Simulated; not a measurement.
# CaO: phonon dispersion

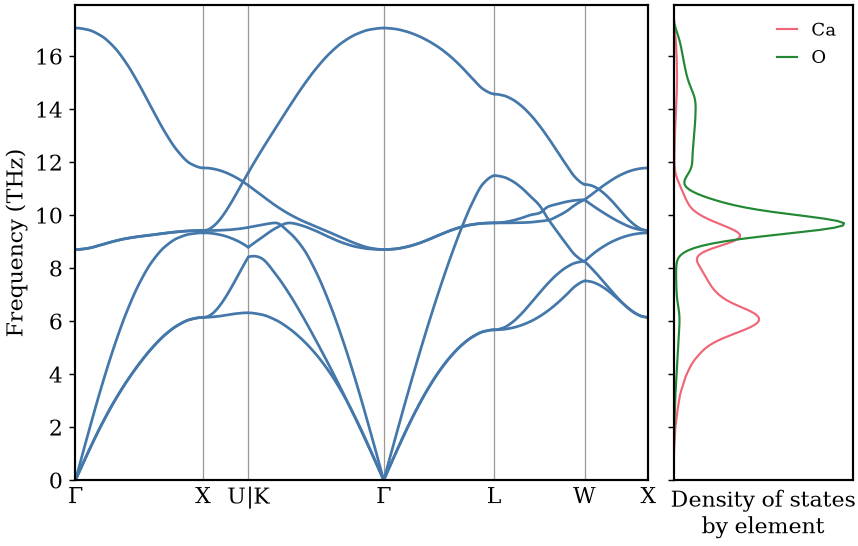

Lime (CaO, space group Fm3̄m, No. 225), a = 4.708 Å. Frequencies computed with LDA from force constants that density-functional perturbation theory gave on 4 × 4 × 4 wavevectors (a plane-wave cutoff of 420 eV and 8 × 8 × 8 k-points), at the computed lattice constants. The density of states is smoothed a little.

The top of the dispersion is 17.07 THz, reached at Γ. In the lowest 30 % of the frequency range Ca has 82 % of the density of states, in the highest quarter O has 85 %. The slopes of the acoustic branches next to Γ give speeds of sound towards X of 5.0 km/s for the two transverse waves and 8.4 km/s for the longitudinal one. Along Γ–X, for example, the two lowest branches coincide: they are the transverse acoustic pair, which reaches 6.15 THz at X. At 300 K the thermal energy kT corresponds to 6.25 THz; the harmonic heat capacity then reaches 83 % of the classical 3R per mole of atoms. The zero-point energy comes to 56 meV per atom. Close to Γ the long-range electric field of the longitudinal optical vibrations matters: towards X the highest mode starts at 17.07 THz, while without that field no zone-centre mode would lie above 8.71 THz.

| point | frequencies (THz) |
| --- | --- |
| Γ | 0.00 (3×), 8.71 (2×), 17.07 |
| X | 6.15 (2×), 9.34, 9.43 (2×), 11.79 |
| U, K | 6.32, 8.43, 8.79, 9.54, 11.13, 11.61 |
| L | 5.68 (2×), 9.71 (2×), 11.50, 14.57 |
| W | 7.52, 8.26 (2×), 10.59 (2×), 11.16 |

Measured cost: 60 s on 4 threads of Arm Neoverse N1, shared host (DFPT phonons, LDA, CaO, 2 atoms, k-mesh 8×8×8, cutoff 420 eV, q-mesh 4×4×4).
